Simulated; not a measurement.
## Screened interactions in CrOBr (Pmmn)

Wanted: the parameters of a Hubbard-Kanamori model for CrOBr (Pmmn).

Calculated with an electronic-structure code; non-magnetic PBEsol, then constrained RPA, plane waves, PAW.

## (1) Starting point

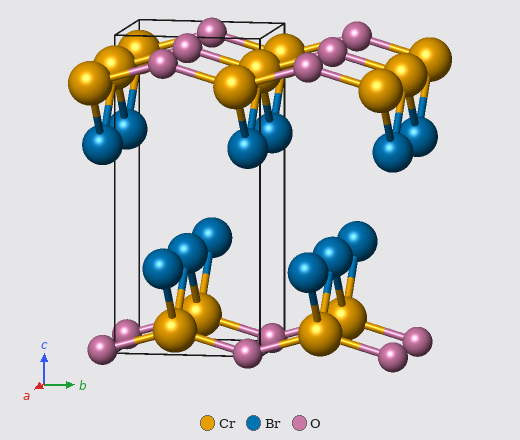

The starting structure, seen slightly off an axis (chromium orange, bromine blue, oxygen pink). 2×2×1 cells are drawn. Some periodic images of atoms are drawn too.

The cell and positions come from the Crystallography Open Database and are kept as given unless a step says otherwise. The program's search for lower electronic states was switched off, so nothing shows that the state found is the lowest. The default PAW set here is soft_2. Its files were made with PBE.

## (2) PBEsol bands and orbital weights

This step: DFT, PBEsol, plane waves, PAW.

input.yaml reads:

```yaml
crystal:
  lattice:
    - [0.0, 0.0, 3.232]
    - [0.0, -3.863, 0.0]
    - [8.36, 0.0, 0.0]
  atoms:
    - { symbol: Cr, position: [0.5, 0.5, 0.102] }
    - { symbol: Cr, position: [0.0, 0.0, 0.898] }
    - { symbol: Br, position: [0.0, 0.5, 0.32] }
    - { symbol: Br, position: [0.5, 0.0, 0.68] }
    - { symbol: O, position: [0.0, 0.5, 0.965] }
    - { symbol: O, position: [0.5, 0.0, 0.035] }
kpoints:
  mp_grid: { grid: [8, 6, 4] }
  band_path:
    path:
      - [[0.0, 0.0, 0.0], [0.5, 0.0, 0.0], [0.5, 0.5, 0.0], [0.0, 0.5, 0.0], [0.0, 0.0, 0.0], [0.0, 0.0, 0.5], [0.5, 0.0, 0.5], [0.5, 0.5, 0.5], [0.0, 0.5, 0.5], [0.0, 0.0, 0.5]]
      - [[0.5, 0.0, 0.0], [0.5, 0.0, 0.5]]
      - [[0.0, 0.5, 0.0], [0.0, 0.5, 0.5]]
      - [[0.5, 0.5, 0.0], [0.5, 0.5, 0.5]]
    npoints: 10
hamiltonian:
  xc: pbesol
scf:
  occupations: { method: gaussian, width: 0.08 }
  n_extra_bands: 24
  max_iter: 150
  lower_state_search: "off"
output:
  eigenvalues: true
  fatbands: true
  write_density: true
  write_potential: true
  elf: true
  volumetric_format: npy
```

Run with:

```console
$ dft run input.yaml --threads 4 --pin off --max-ram 9216MiB --backend cpu --events-out ev --progress --plain --runs-dir out
```

Numbers of over 12 decimals in the logs are rounded to 6 here.

Log:

```text
scf.n_extra_bands = 24 over 27 filled bands (N_el = 54.0): the run solves 51 bands
Engine: dft, x86_64-unknown-linux-gnu
Pseudopotentials: kind: paw
Pseudopotential: Cr, paw, valence charge 14, recommended cutoff 420 eV (normal), Cr.paw
Pseudopotential: Br, paw, valence charge 7, recommended cutoff 420 eV (normal), Br.paw
Pseudopotential: O, paw, valence charge 6, recommended cutoff 420 eV (normal), O.paw
Functional definition: PBEsol
  exchange = pbesol_x
  correlation = pbesol_c
Crystal: 6 atoms, lattice volume = 104.376 Å³
Basis set: ecut = 420 eV, 2061 PW (Γ)
Bands: 51, of which v1, the nominal top of the filled ones, is band 27 counted from 1 (26 counted from 0)
Symmetry: 8 space group operations
Space group: Pmmn (ITA 59), of the structure as read, at distance tolerance 4.7e-5 Å
k-points: 60 of 192
Non-local potential: Cr, projectors of the file, l = 0: 3, l = 1: 2, l = 2: 3, l = 3: 1
Non-local potential: Br, projectors of the file, l = 0: 2, l = 1: 2, l = 2: 2
Non-local potential: O, projectors of the file, l = 0: 2, l = 1: 2, l = 2: 1
PAW form: soft (Blöchl's): semilocal exchange-correlation on the pseudo side does not see the compensation charge
PAW frozen core: Cr, regenerated for the run's functional, and the local potential with it (the file was generated under x = pbe(κ = 0.804, μ = 0.219515), c = pbe(β = 0.066725))
PAW frozen core: Br, regenerated for the run's functional, and the local potential with it (the file was generated under x = pbe(κ = 0.804, μ = 0.219515), c = pbe(β = 0.066725))
PAW frozen core: O, regenerated for the run's functional, and the local potential with it (the file was generated under x = pbe(κ = 0.804, μ = 0.219515), c = pbe(β = 0.066725))
PAW one-centre angular grid: Cr, 590 points (default); XC on 64 Gauss nodes
PAW one-centre angular grid: Br, 110 points (default); XC on 64 Gauss nodes
PAW one-centre angular grid: O, 110 points (default); XC on 64 Gauss nodes
Initial density: superposition of atomic densities (neutral atoms: chi_scale 0, normalization atom), corrected by the library's trained network
Initial wavefunctions: pseudopotential atomic-orbital guess
Functional: x = pbesol(κ = 0.804, μ = 0.123457), c = pbesol(β = 0.046)
SCF iter   1: F=—  HF=-13293.393870 eV  |F-HF|=—  |Δ(HF+E_count)|=         —  Δρ=9.64e-3  dr2=6.51e-2  ethr=1.77e-3  ⟨swp⟩=6.3  Hψ=13944  notcnv=0  defer=508
preconditioner: auto → LDOS  [metal: Δε(μ)=0.005 eV  Ē_g=14.835 eV  σ=0.080 eV  W_gap=0.04  n_scr=22 (ndim 8)  ℏωp=22.4 eV  f_vac=0.098  D(μ)=19.73/eV (n_scr^D=346)  β→1.0]
SCF iter   2: F=—  HF=-13293.389851 eV  |F-HF|=—  |Δ(HF+E_count)|=   4.02e-3  Δρ=7.34e-3  dr2=2.69e-2  ethr=1.21e-4  ⟨swp⟩=2.0  Hψ=5465  notcnv=0  defer=1015
SCF iter   3: F=—  HF=-13293.387046 eV  |F-HF|=—  |Δ(HF+E_count)|=   2.80e-3  Δρ=6.93e-3  dr2=1.91e-2  ethr=4.98e-5  ⟨swp⟩=2.0  Hψ=3964  notcnv=0  defer=1015
SCF iter   4: F=—  HF=-13293.383151 eV  |F-HF|=—  |Δ(HF+E_count)|=   3.90e-3  Δρ=1.15e-3  dr2=1.60e-3  ethr=3.53e-5  ⟨swp⟩=1.0  Hψ=2044  notcnv=0  defer=1015
SCF iter   5: F=—  HF=-13293.382977 eV  |F-HF|=—  |Δ(HF+E_count)|=   1.74e-4  Δρ=8.42e-4  dr2=7.28e-4  ethr=2.96e-6  ⟨swp⟩=2.0  Hψ=2701  notcnv=0  defer=1015
SCF iter   6: F=—  HF=-13293.382911 eV  |F-HF|=—  |Δ(HF+E_count)|=   6.66e-5  Δρ=4.72e-4  dr2=2.78e-4  ethr=1.35e-6  ⟨swp⟩=1.1  Hψ=2053  notcnv=0  defer=1015
SCF iter   7: F=—  HF=-13293.382884 eV  |F-HF|=—  |Δ(HF+E_count)|=   2.64e-5  Δρ=2.12e-4  dr2=9.17e-5  ethr=5.15e-7  ⟨swp⟩=1.1  Hψ=2054  notcnv=0  defer=1015
SCF iter   8: F=—  HF=-13293.382889 eV  |F-HF|=—  |Δ(HF+E_count)|=   4.69e-6  Δρ=8.02e-5  dr2=2.01e-5  ethr=1.70e-7  ⟨swp⟩=1.2  Hψ=2070  notcnv=0  defer=1015
SCF iter   9: F=—  HF=-13293.382887 eV  |F-HF|=—  |Δ(HF+E_count)|=   1.82e-6  Δρ=2.43e-5  dr2=1.92e-6  ethr=3.71e-8  ⟨swp⟩=2.0  Hψ=2346  notcnv=0  defer=1015
SCF iter  10: F=—  HF=-13293.382887 eV  |F-HF|=—  |Δ(HF+E_count)|=   1.92e-7  Δρ=7.54e-6  dr2=1.30e-7  ethr=3.55e-9  ⟨swp⟩=2.0  Hψ=2543  notcnv=0  defer=1015
SCF iter  11: F=-13293.382887 eV  HF=-13293.382887 eV  |F-HF|=7.78e-9  |Δ(HF+E_count)|=   6.70e-9  Δρ=2.47e-6  dr2=1.11e-8  ethr=1.85e-10  ⟨swp⟩=11.3  Hψ=14279  notcnv=0
SCF 1 converged in 11 iterations: F = -13293.382887 eV  dr2 = 1.11e-8
  greatest PAW one-centre occupation: 1.000 electrons in one spin orbital (limit 2), on the Cr atom at site 1 (counted from 0), in its partial waves of l = 0
NSCF: frozen V_eff on 124 k-points
SCF converged after 11 iterations
Free energy (F): -13293.382887 eV
Harris-Foulkes:  -13293.382887 eV  (|F-HF|=7.78e-9)
Internal energy: -13293.319983 eV  (E = F + TS)
E sigma→0 (E₀):  -13293.351435 eV
Entropy (-TS):   -0.062904 eV (-10.484 meV/atom)
Fermi energy:    7.782522 eV
--- Per-component energies (eV) ---
  E_band       = -651.377188
  E_kinetic    = 1295.952636
  E_local      = -8774.318814  (includes V_loc(G=0)·N_el)
  E_nonlocal   = 400.656440
  E_hartree    = 3869.836555
  E_xc         = -941.676437
  E_vxc        = -744.246789  (∫ρ·V_xc dr)
  E_paw        = -7043.486614  (= ΣΔE_a)
  E_vpaw       = -569.092381  (= ΣTr[D̂ρ^β])
  E_aug_tail   = 0.005614  (compensation charges beyond the density's cutoff)
  E_ewald      = -2100.864479
  E_core_change = 0.575115  (= ΣΔE_core)
  E_smearing   = -0.062904  (= −TS)
  E_closure    = -0.000000  (closes the sum)
  Σ components = -13293.382887   (vs F -13293.382887, Δ=0.00e0)
--- Band table (eV; the first three rows and the last of 60) ---
  k-point 0: bands = [... 23 lower, 5.7638, 6.8252, 7.3617, 7.6667, 7.7595, 8.3315, 8.7035, 8.9632, ... 20 higher]
  k-point 1: bands = [... 23 lower, 5.7111, 6.8253, 7.3618, 7.6728, 7.7595, 8.2754, 8.7588, 8.9226, ... 20 higher]
  k-point 2: bands = [... 23 lower, 5.6405, 6.8253, 7.3619, 7.6787, 7.7594, 8.2297, 8.8037, 8.8911, ... 20 higher]
  k-point 59: bands = [... 23 lower, 4.3653, 7.3675, 7.3675, 7.6871, 7.6871, 8.1117, 8.1117, 9.4994, ... 20 higher]
```

The job ended after 12 s (4 threads of Intel Xeon Platinum 8259CL at 2.50GHz (Skylake/Cascade Lake), shared host; peak memory 0.71 GiB).

Electronic bands along the path, in eV, zero at the Fermi level:

| point | band 24 | band 25 | band 26 | band 27 | band 28 | band 29 | band 30 | band 31 |
| --- | --- | --- | --- | --- | --- | --- | --- | --- |
| Γ | -2.02 | -0.96 | -0.42 | -0.12 | -0.02 | 0.55 | 0.92 | 1.18 |
| X | -2.42 | -0.04 | -0.04 | 0.02 | 0.02 | 0.25 | 0.25 | 1.32 |
| S | -3.49 | -0.40 | -0.40 | -0.15 | -0.15 | 0.40 | 0.40 | 1.73 |
| Y | -2.33 | -0.45 | -0.45 | 0.04 | 0.04 | 0.36 | 0.36 | 2.00 |
| Γ | -2.02 | -0.96 | -0.42 | -0.12 | -0.02 | 0.55 | 0.92 | 1.18 |
| Z | -2.14 | -0.96 | -0.42 | -0.10 | -0.02 | 0.45 | 1.02 | 1.11 |
| U | -2.42 | -0.08 | -0.08 | 0.01 | 0.01 | 0.26 | 0.26 | 1.21 |
| R | -3.42 | -0.41 | -0.41 | -0.10 | -0.10 | 0.33 | 0.33 | 1.72 |
| T | -2.32 | -0.46 | -0.46 | 0.04 | 0.04 | 0.28 | 0.28 | 1.88 |
| Z | -2.14 | -0.96 | -0.42 | -0.10 | -0.02 | 0.45 | 1.02 | 1.11 |
| jump to X | -2.42 | -0.04 | -0.04 | 0.02 | 0.02 | 0.25 | 0.25 | 1.32 |
| U | -2.42 | -0.08 | -0.08 | 0.01 | 0.01 | 0.26 | 0.26 | 1.21 |
| jump to Y | -2.33 | -0.45 | -0.45 | 0.04 | 0.04 | 0.36 | 0.36 | 2.00 |
| T | -2.32 | -0.46 | -0.46 | 0.04 | 0.04 | 0.28 | 0.28 | 1.88 |
| jump to S | -3.49 | -0.40 | -0.40 | -0.15 | -0.15 | 0.40 | 0.40 | 1.73 |
| R | -3.42 | -0.41 | -0.41 | -0.10 | -0.10 | 0.33 | 0.33 | 1.72 |

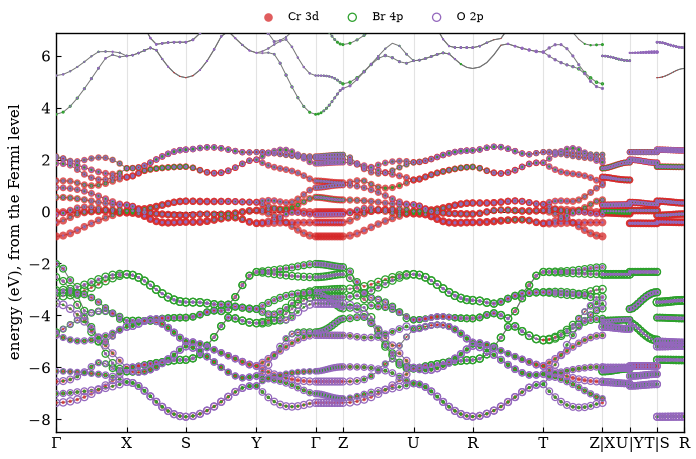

Electronic bands along the path; dots are coloured as in the legend, and their area grows with the weight.

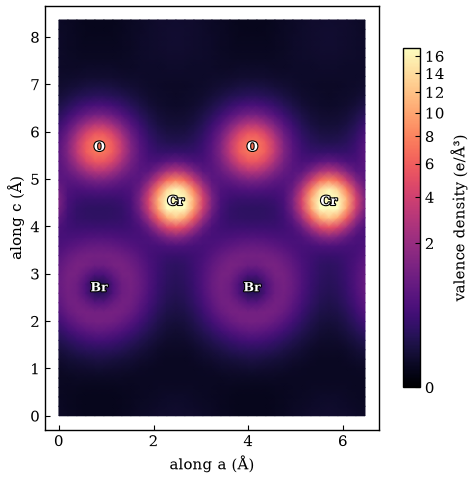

Valence density in the ac plane at fractional y = 0.000, with atoms of Cr and Br and O within 0.2 Å of it. It is the smooth field of the valence electrons, not physical close to the nuclei. The map starts off the cell's origin, so that atoms lie inside it. The colour scale is stretched toward low values.

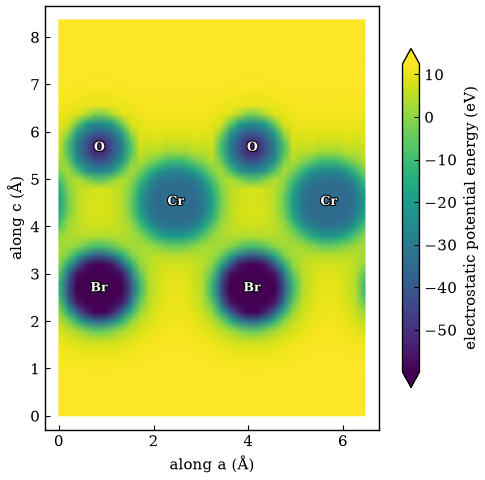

Electrostatic potential energy in the ac plane at fractional y = 0.000, with atoms of Cr and Br and O within 0.2 Å of it. With pseudopotentials it is smooth inside the atoms' cores, unlike the true potential. The map starts off the cell's origin, so that atoms lie inside it.

(Part 1 of 2 ends here.)

[Paths, hosts, dates, memory and timing lines, banners, echoed tables and standing remarks are left out of the program output.]

[Logs are printed without paths, hosts, clocks, repeated set-up lines and the standing remarks that a program may print on its own settings, such as how far it seeks lower states.]

[Runs of the session that timed out or met a known fault of the program may be left out.]

[Hosts, paths, dates, database ids (printed as entryN), source tags and the programs' standing remarks are cut or masked in the printed files.]
